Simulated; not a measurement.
# TiO2: geometry relaxation (part 1 of 3)

TiO2 (I4/m, 12 atoms in the cell), computed with DFT, PBE, plane waves, PAW, no spin polarisation.

The structure derives from a Materials Project entry.

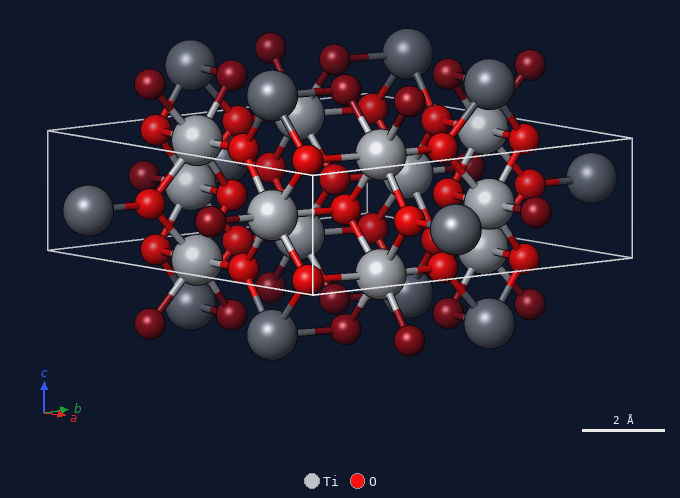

Figure 1. The starting structure (ball-and-stick view of the cell 2 times as large as that of the calculation, set on its symmetry axes, seen at an oblique angle; neighbours outside the cell are drawn fainter). An atom can appear more than once, as a periodic image.

**Input**
```yaml
crystal:
  lattice:
    - [-5.097444405, 5.097444405, 1.48372277]
    - [5.097444405, -5.097444405, 1.48372277]
    - [5.097444405, 5.097444405, -1.48372277]
  atoms:
    - { symbol: Ti, position: [0.35554708, 0.17258691, 0.52813399] }
    - { symbol: Ti, position: [0.82741309, 0.35554708, 0.18296017] }
    - { symbol: Ti, position: [0.17258691, 0.64445292, 0.81703983] }
    - { symbol: Ti, position: [0.64445292, 0.82741309, 0.47186601] }
    - { symbol: O, position: [0.16373753, 0.45898473, 0.62272226] }
    - { symbol: O, position: [0.54101527, 0.16373753, 0.7047528] }
    - { symbol: O, position: [0.45898473, 0.83626247, 0.2952472] }
    - { symbol: O, position: [0.83626247, 0.54101527, 0.37727774] }
    - { symbol: O, position: [0.84339311, 0.79096421, 0.63435732] }
    - { symbol: O, position: [0.20903579, 0.84339311, 0.0524289] }
    - { symbol: O, position: [0.15660689, 0.20903579, 0.36564268] }
    - { symbol: O, position: [0.79096421, 0.15660689, 0.9475711] }
kpoints:
  mp_grid: { grid: [8, 8, 8] }
hamiltonian:
  xc: pbe
scf:
  occupations: { method: fermi_dirac, width: 0.02 }
relax:
  f_tol: 0.005
  cell: {}
```

Hardware: 1 × NVIDIA H100 80GB HBM3, 2 threads of AMD EPYC (Zen 3), 1656 GiB of memory available, shared host.

**Output**
```
basis.fft_grid_basis auto: the FFT boxes are laid along the combinations [[1, 1, 0], [0, 1, 0], [0, 0, 1]] of the cell's own vectors, 2.967, 7.360 and 7.360 Å long. The dense box has 20×50×50 points. Along the cell's own vectors, as sized, it would have 50×50×50, 2.50 times as many. Of the 8 symmetry operations that the crystal satisfies within crystal.symmetry.tolerance (time reversal apart; of a slab, those that keep its plane) the dense box along the cell's own vectors carries 8, and the one as laid loses 6 of those. basis.fft_grid_basis: typed keeps the cell's own vectors: state it where this run's energies or levels are differenced outside the engine with another run's, or held beside a run that keeps those vectors.
Engine: dft, x86_64-unknown-linux-gnu
Pseudopotentials: kind: paw
Pseudopotential: Ti, paw, valence charge 12, recommended cutoff 420 eV (normal), Ti.paw
Pseudopotential: O, paw, valence charge 6, recommended cutoff 420 eV (normal), O.paw
Functional definition: PBE
  parameter kappa = 0.804
  parameter beta = 0.06672455060314922
  exchange = pbe_x(kappa = kappa, mu = beta*pi^2/3)
  correlation = pbe_c(beta = beta)
Crystal: 12 atoms, lattice volume = 154.212 Å³
Basis set: ecut = 420 eV, 2981 PW (Γ), FFT grids on a1+a2, a2, a3, exchange–correlation on 40×100×100 points (8 copies of the dense FFT grid, shifted against one another)
Bands: 60, of which v1, the nominal top of the filled ones, is band 48 counted from 1 (47 counted from 0)
Symmetry: 8 space group operations
Space group: I4/m (ITA 87), of the structure as read, at distance tolerance 5.4e-5 Å
k-points: 78 of 512
Non-local potential: Ti, projectors of the file, l = 0: 3, l = 1: 2, l = 2: 3, l = 3: 1
Non-local potential: O, projectors of the file, l = 0: 2, l = 1: 2, l = 2: 1
PAW form: soft (Blöchl's): semilocal exchange-correlation on the pseudo side does not see the compensation charge
PAW one-centre angular grid: Ti, 590 points (default); XC on 64 Gauss nodes
PAW one-centre angular grid: O, 110 points (default); XC on 64 Gauss nodes
Initial density: superposition of atomic densities (neutral atoms: chi_scale 0, normalization atom), corrected by the library's trained network
Initial wavefunctions: pseudopotential atomic-orbital guess
Functional: x = pbe(κ = 0.804, μ = 0.2195149727645171), c = pbe(β = 0.06672455060314922)
SCF iter   1: F=—  HF=-14554.308502 eV  |F-HF|=—  |Δ(HF+E_count)|=         —  Δρ=3.90e-3  dr2=1.94e-2  ethr=1.77e-3  ⟨swp⟩=6.0  Hψ=18268  notcnv=0
preconditioner: auto → Resta (q_TF=auto, 2.521 Å⁻¹)  ε∞=7.4  [insulator: Δε(μ)=2.597 eV  Ē_g=9.458 eV  σ=0.020 eV  W_gap=1.00  n_scr=32 (ndim 8)  ℏωp=23.9 eV  f_vac=0.196  D(μ)=0.00/eV (n_scr^D=0)  ε∞_Penn≈7.4  vacuum switching on, ρ_ref=6.5e-3 e/Å³]
SCF iter   2: F=—  HF=-14554.311705 eV  |F-HF|=—  |Δ(HF+E_count)|=   3.20e-3  Δρ=2.18e-3  dr2=3.91e-3  ethr=2.02e-5  ⟨swp⟩=2.1  Hψ=7806  notcnv=0  defer=390
SCF iter   3: F=—  HF=-14554.312453 eV  |F-HF|=—  |Δ(HF+E_count)|=   7.48e-4  Δρ=1.07e-3  dr2=1.17e-3  ethr=4.07e-6  ⟨swp⟩=2.0  Hψ=6708  notcnv=0  defer=390
SCF iter   4: F=—  HF=-14554.313023 eV  |F-HF|=—  |Δ(HF+E_count)|=   5.70e-4  Δρ=5.59e-4  dr2=4.45e-4  ethr=1.22e-6  ⟨swp⟩=2.0  Hψ=6032  notcnv=0  defer=390
SCF iter   5: F=—  HF=-14554.313290 eV  |F-HF|=—  |Δ(HF+E_count)|=   2.66e-4  Δρ=1.41e-4  dr2=5.48e-5  ethr=4.63e-7  ⟨swp⟩=2.0  Hψ=6191  notcnv=0  defer=390
SCF iter   6: F=—  HF=-14554.312698 eV  |F-HF|=—  |Δ(HF+E_count)|=   5.92e-4  Δρ=6.62e-5  dr2=1.50e-5  ethr=5.71e-8  ⟨swp⟩=2.0  Hψ=6179  notcnv=0  defer=390
SCF iter   7: F=—  HF=-14554.312698 eV  |F-HF|=—  |Δ(HF+E_count)|=   4.74e-7  Δρ=2.43e-5  dr2=1.45e-6  ethr=1.57e-8  ⟨swp⟩=2.0  Hψ=6190  notcnv=0  defer=390
SCF iter   8: F=—  HF=-14554.312698 eV  |F-HF|=—  |Δ(HF+E_count)|=   1.14e-7  Δρ=6.06e-6  dr2=1.03e-7  ethr=1.51e-9  ⟨swp⟩=2.0  Hψ=6383  notcnv=0  defer=390
SCF iter   9: F=-14554.312698 eV  HF=-14554.312698 eV  |F-HF|=2.44e-10  |Δ(HF+E_count)|=   7.57e-9  Δρ=1.38e-6  dr2=5.14e-9  ethr=1.04e-10  ⟨swp⟩=4.2  Hψ=14881  notcnv=0
SCF 1 converged in 9 iterations: F = -14554.312698 eV  dr2 = 5.14e-9
  greatest PAW one-centre occupation: 0.999 electrons in one spin orbital (limit 2), on the Ti atom at site 3 (counted from 0), in its partial waves of l = 0
relax step   1: F+E_penalty+E_count = -14554.31269833 eV  Δ(F+E_penalty+E_count) = +0.000e0 eV  max|allowed force component| = 1.291e-1 eV/Å  Δτ_max = 0.0000 Å  P = +2.887 GPa  Ω = 154.212 Å³  (9 SCF iters, dr2 threshold 1.00e-7 eV, accepted)
Crystal: 12 atoms, lattice volume = 156.302 Å³
Basis set: ecut = 420 eV, 3053 PW (Γ), FFT grids on a1+a2, a2, a3, exchange–correlation on 40×100×100 points (8 copies of the dense FFT grid, shifted against one another)
Initial density: handed on by an earlier stage of this run
Initial wavefunctions: those handed on with the density
iter 1 solved again at ethr=6.58e-6 eV; its pass at ethr=3.10e-3 eV (dr2=6.32e-3 eV) is discarded
SCF iter   1: F=—  HF=-14554.328968 eV  |F-HF|=—  |Δ(HF+E_count)|=         —  Δρ=2.12e-3  dr2=6.79e-3  ethr=6.58e-6  ⟨swp⟩=2.0  Hψ=26596  notcnv=0
preconditioner: auto → Resta (q_TF=auto, 2.515 Å⁻¹)  ε∞=7.4  [insulator: Δε(μ)=2.594 eV  Ē_g=9.413 eV  σ=0.020 eV  W_gap=1.00  n_scr=32 (ndim 8)  ℏωp=23.8 eV  f_vac=0.203  D(μ)=0.00/eV (n_scr^D=0)  ε∞_Penn≈7.4]
SCF iter   2: F=—  HF=-14554.328200 eV  |F-HF|=—  |Δ(HF+E_count)|=   7.68e-4  Δρ=1.11e-3  dr2=2.83e-3  ethr=6.58e-6  ⟨swp⟩=2.0  Hψ=8112  notcnv=0
SCF iter   3: F=—  HF=-14554.328203 eV  |F-HF|=—  |Δ(HF+E_count)|=   2.61e-6  Δρ=5.02e-4  dr2=8.07e-4  ethr=2.95e-6  ⟨swp⟩=2.0  Hψ=7411  notcnv=0
SCF iter   4: F=—  HF=-14554.327597 eV  |F-HF|=—  |Δ(HF+E_count)|=   6.06e-4  Δρ=2.17e-4  dr2=2.26e-4  ethr=8.40e-7  ⟨swp⟩=2.0  Hψ=6092  notcnv=0
SCF iter   5: F=—  HF=-14554.327537 eV  |F-HF|=—  |Δ(HF+E_count)|=   6.03e-5  Δρ=1.95e-4  dr2=8.20e-5  ethr=2.36e-7  ⟨swp⟩=2.0  Hψ=6533  notcnv=0
SCF iter   6: F=—  HF=-14554.327507 eV  |F-HF|=—  |Δ(HF+E_count)|=   2.94e-5  Δρ=5.49e-5  dr2=1.43e-5  ethr=8.54e-8  ⟨swp⟩=2.0  Hψ=6478  notcnv=0
SCF iter   7: F=—  HF=-14554.327487 eV  |F-HF|=—  |Δ(HF+E_count)|=   2.04e-5  Δρ=2.36e-5  dr2=1.68e-6  ethr=1.49e-8  ⟨swp⟩=2.0  Hψ=6442  notcnv=0
SCF iter   8: F=-14554.327484 eV  HF=-14554.327484 eV  |F-HF|=2.48e-7  |Δ(HF+E_count)|=   3.15e-6  Δρ=5.92e-6  dr2=9.24e-8  ethr=1.25e-9  ⟨swp⟩=4.6  Hψ=14996  notcnv=0
SCF 2 converged in 8 iterations: F = -14554.327484 eV  dr2 = 9.24e-8
  greatest PAW one-centre occupation: 0.999 electrons in one spin orbital (limit 2), on the Ti atom at site 1 (counted from 0), in its partial waves of l = 0
relax step   2: F+E_penalty+E_count = -14554.32748356 eV  Δ(F+E_penalty+E_count) = -1.479e-2 eV  max|allowed force component| = 9.154e-2 eV/Å  Δτ_max = 0.0061 Å  P = +0.757 GPa  Ω = 156.302 Å³  energy of the carried Pulay correction = -7.870e-3 eV  (8 SCF iters, dr2 threshold 1.20e-6 eV, accepted)
Crystal: 12 atoms, lattice volume = 157.108 Å³
Basis set: ecut = 420 eV, 3069 PW (Γ), FFT grids on a1+a2, a2, a3, exchange–correlation on 40×100×100 points (8 copies of the dense FFT grid, shifted against one another)
iter 1 solved again at ethr=1.75e-6 eV; its pass at ethr=3.10e-3 eV (dr2=1.68e-3 eV) is discarded
SCF iter   1: F=—  HF=-14554.328748 eV  |F-HF|=—  |Δ(HF+E_count)|=         —  Δρ=1.05e-3  dr2=1.53e-3  ethr=1.75e-6  ⟨swp⟩=2.0  Hψ=22692  notcnv=0
preconditioner: auto → Resta (q_TF=auto, 2.513 Å⁻¹)  ε∞=7.4  [insulator: Δε(μ)=2.592 eV  Ē_g=9.391 eV  σ=0.020 eV  W_gap=1.00  n_scr=32 (ndim 8)  ℏωp=23.7 eV  f_vac=0.202  D(μ)=0.00/eV (n_scr^D=0)  ε∞_Penn≈7.4]
SCF iter   2: F=—  HF=-14554.328916 eV  |F-HF|=—  |Δ(HF+E_count)|=   1.68e-4  Δρ=5.67e-4  dr2=6.30e-4  ethr=1.59e-6  ⟨swp⟩=2.0  Hψ=7169  notcnv=0
SCF iter   3: F=—  HF=-14554.328720 eV  |F-HF|=—  |Δ(HF+E_count)|=   1.96e-4  Δρ=2.86e-4  dr2=1.75e-4  ethr=6.56e-7  ⟨swp⟩=2.0  Hψ=5917  notcnv=0
SCF iter   4: F=—  HF=-14554.328689 eV  |F-HF|=—  |Δ(HF+E_count)|=   3.09e-5  Δρ=1.34e-4  dr2=5.06e-5  ethr=1.82e-7  ⟨swp⟩=2.5  Hψ=6550  notcnv=0
SCF iter   5: F=—  HF=-14554.328677 eV  |F-HF|=—  |Δ(HF+E_count)|=   1.23e-5  Δρ=5.22e-5  dr2=9.21e-6  ethr=5.27e-8  ⟨swp⟩=2.0  Hψ=6570  notcnv=0
SCF iter   6: F=—  HF=-14554.328674 eV  |F-HF|=—  |Δ(HF+E_count)|=   2.77e-6  Δρ=2.52e-5  dr2=2.65e-6  ethr=9.59e-9  ⟨swp⟩=2.0  Hψ=6619  notcnv=0
SCF iter   7: F=-14554.328672 eV  HF=-14554.328673 eV  |F-HF|=8.08e-7  |Δ(HF+E_count)|=   1.83e-6  Δρ=8.08e-6  dr2=3.52e-7  ethr=1.25e-9  ⟨swp⟩=4.6  Hψ=14507  notcnv=0
SCF 3 converged in 7 iterations: F = -14554.328672 eV  dr2 = 3.52e-7
relax step   3: F+E_penalty+E_count = -14554.32867174 eV  Δ(F+E_penalty+E_count) = -1.188e-3 eV  max|allowed force component| = 1.043e-1 eV/Å  Δτ_max = 0.0042 Å  P = -0.153 GPa  Ω = 157.108 Å³  energy of the carried Pulay correction = -1.088e-2 eV  (7 SCF iters, dr2 threshold 1.20e-6 eV, accepted)
Crystal: 12 atoms, lattice volume = 157.588 Å³
iter 1 solved again at ethr=1.17e-5 eV; its pass at ethr=3.10e-3 eV (dr2=1.12e-2 eV) is discarded
SCF iter   1: F=—  HF=-14554.336523 eV  |F-HF|=—  |Δ(HF+E_count)|=         —  Δρ=3.00e-3  dr2=1.19e-2  ethr=1.17e-5  ⟨swp⟩=2.0  Hψ=21660  notcnv=0
preconditioner: auto → Resta (q_TF=auto, 2.512 Å⁻¹)  ε∞=7.3  [insulator: Δε(μ)=2.632 eV  Ē_g=9.403 eV  σ=0.020 eV  W_gap=1.00  n_scr=32 (ndim 8)  ℏωp=23.7 eV  f_vac=0.203  D(μ)=0.00/eV (n_scr^D=0)  ε∞_Penn≈7.3]
SCF iter   2: F=—  HF=-14554.334786 eV  |F-HF|=—  |Δ(HF+E_count)|=   1.74e-3  Δρ=1.65e-3  dr2=3.52e-3  ethr=1.17e-5  ⟨swp⟩=2.0  Hψ=7234  notcnv=0
SCF iter   3: F=—  HF=-14554.334532 eV  |F-HF|=—  |Δ(HF+E_count)|=   2.54e-4  Δρ=9.51e-4  dr2=1.43e-3  ethr=3.67e-6  ⟨swp⟩=2.0  Hψ=7502  notcnv=0
SCF iter   4: F=—  HF=-14554.334541 eV  |F-HF|=—  |Δ(HF+E_count)|=   8.63e-6  Δρ=2.20e-4  dr2=8.20e-5  ethr=1.49e-6  ⟨swp⟩=2.0  Hψ=6534  notcnv=0
SCF iter   5: F=—  HF=-14554.333647 eV  |F-HF|=—  |Δ(HF+E_count)|=   8.94e-4  Δρ=1.08e-4  dr2=2.16e-5  ethr=8.54e-8  ⟨swp⟩=2.0  Hψ=6863  notcnv=0
SCF iter   6: F=—  HF=-14554.333644 eV  |F-HF|=—  |Δ(HF+E_count)|=   3.30e-6  Δρ=2.81e-5  dr2=3.76e-6  ethr=2.25e-8  ⟨swp⟩=2.2  Hψ=6190  notcnv=0
SCF iter   7: F=-14554.333641 eV  HF=-14554.333642 eV  |F-HF|=1.08e-6  |Δ(HF+E_count)|=   1.74e-6  Δρ=9.84e-6  dr2=6.10e-7  ethr=7.08e-10  ⟨swp⟩=3.3  Hψ=18477  notcnv=0
SCF 4 converged in 7 iterations: F = -14554.333641 eV  dr2 = 6.10e-7
relax step   4: F+E_penalty+E_count = -14554.33364082 eV  Δ(F+E_penalty+E_count) = -4.969e-3 eV  max|allowed force component| = 1.339e-1 eV/Å  Δτ_max = 0.0195 Å  P = -0.250 GPa  Ω = 157.588 Å³  energy of the carried Pulay correction = -1.266e-2 eV  (7 SCF iters, dr2 threshold 6.80e-7 eV, accepted)
Crystal: 12 atoms, lattice volume = 157.849 Å³
Basis set: ecut = 420 eV, 3077 PW (Γ), FFT grids on a1+a2, a2, a3, exchange–correlation on 40×100×100 points (8 copies of the dense FFT grid, shifted against one another)
iter 1 solved again at ethr=9.53e-6 eV; its pass at ethr=3.10e-3 eV (dr2=9.14e-3 eV) is discarded
SCF iter   1: F=—  HF=-14554.340544 eV  |F-HF|=—  |Δ(HF+E_count)|=         —  Δρ=3.43e-3  dr2=9.83e-3  ethr=9.53e-6  ⟨swp⟩=2.0  Hψ=21649  notcnv=0
preconditioner: auto → Resta (q_TF=auto, 2.511 Å⁻¹)  ε∞=7.3  [insulator: Δε(μ)=2.671 eV  Ē_g=9.434 eV  σ=0.020 eV  W_gap=1.00  n_scr=32 (ndim 8)  ℏωp=23.6 eV  f_vac=0.202  D(μ)=0.00/eV (n_scr^D=0)  ε∞_Penn≈7.3]
SCF iter   2: F=—  HF=-14554.339243 eV  |F-HF|=—  |Δ(HF+E_count)|=   1.30e-3  Δρ=1.81e-3  dr2=2.96e-3  ethr=9.53e-6  ⟨swp⟩=2.0  Hψ=7216  notcnv=0
SCF iter   3: F=—  HF=-14554.339457 eV  |F-HF|=—  |Δ(HF+E_count)|=   2.13e-4  Δρ=1.29e-3  dr2=2.48e-3  ethr=3.08e-6  ⟨swp⟩=2.0  Hψ=8105  notcnv=0
SCF iter   4: F=—  HF=-14554.339348 eV  |F-HF|=—  |Δ(HF+E_count)|=   1.09e-4  Δρ=1.74e-4  dr2=3.32e-5  ethr=2.58e-6  ⟨swp⟩=2.0  Hψ=7454  notcnv=0
SCF iter   5: F=—  HF=-14554.338423 eV  |F-HF|=—  |Δ(HF+E_count)|=   9.25e-4  Δρ=8.41e-5  dr2=1.30e-5  ethr=3.46e-8  ⟨swp⟩=2.0  Hψ=7176  notcnv=0
SCF iter   6: F=-14554.338421 eV  HF=-14554.338421 eV  |F-HF|=8.80e-8  |Δ(HF+E_count)|=   1.68e-6  Δρ=2.53e-5  dr2=1.11e-6  ethr=1.17e-9  ⟨swp⟩=4.0  Hψ=18380  notcnv=0
SCF 5 converged in 6 iterations: F = -14554.338421 eV  dr2 = 1.11e-6
relax step   5: F+E_penalty+E_count = -14554.33842105 eV  Δ(F+E_penalty+E_count) = -4.780e-3 eV  max|allowed force component| = 6.100e-2 eV/Å  Δτ_max = 0.0261 Å  P = -0.137 GPa  Ω = 157.849 Å³  energy of the carried Pulay correction = -1.363e-2 eV  (6 SCF iters, dr2 threshold 1.12e-6 eV, accepted)
Crystal: 12 atoms, lattice volume = 157.771 Å³
iter 1 solved again at ethr=6.45e-6 eV; its pass at ethr=3.10e-3 eV (dr2=6.20e-3 eV) is discarded
```

Run time: the PBE relaxation behind this (12 atoms in its input) took 30 s of wall time on one NVIDIA H100 GPU, with 2 threads of AMD EPYC 7R13 (Zen 3). The machine was shared, so the time is rough. The program was a development build.
